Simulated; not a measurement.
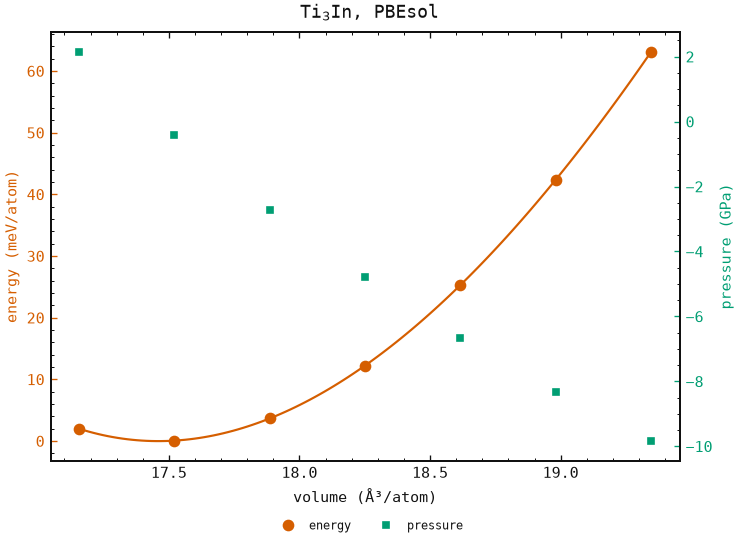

The figure shows the energy and pressure against volume for Ti₃In, space group I4/mmm (No. 139).

Cell as given: a = 5.238 Å, b = 5.238 Å, c = 5.238 Å, α = 134.05°, β = 134.05°, γ = 67.01°; 4 atoms.

Computed with an electronic-structure code: all-electron LAPW DFT, no spin polarisation; energies at scaled volumes of the given cell, shape and fractions fixed, counted from the fit's minimum, third-order Birch-Murnaghan fit. Level: PBEsol.

| setting | value |
| --- | --- |
| k mesh | 9×9×9 |
| occupations | Fermi–Dirac |
| smearing width | 0.05 eV |
| potentials | all electron LAPW, scalar relativistic |
| program settings | basis error eV/atom 0.001 |

Question: How stiff is the solid, and where is its volume at rest?

Answer: A third-order Birch–Murnaghan fit gives V0 = 17.46 Å³/atom, B0 = 118 GPa and B′ = 4.0.

Question: What does the pressure do across the range?

Answer: It falls from 2.15 GPa at volume 17.16 Å³/atom to −9.84 GPa at 19.35 Å³/atom, and changes sign near 17.46 Å³/atom.

Keep in mind: shape and atomic fractions are frozen while scaling, which makes layered, chain and framework solids too stiff.

A run of the PBEsol equation of state behind this (4 atoms in its input) took 3.2 min (wall time) on 2 threads of AMD EPYC 7R13 (Zen 3). The host was shared, and the program was a development build.
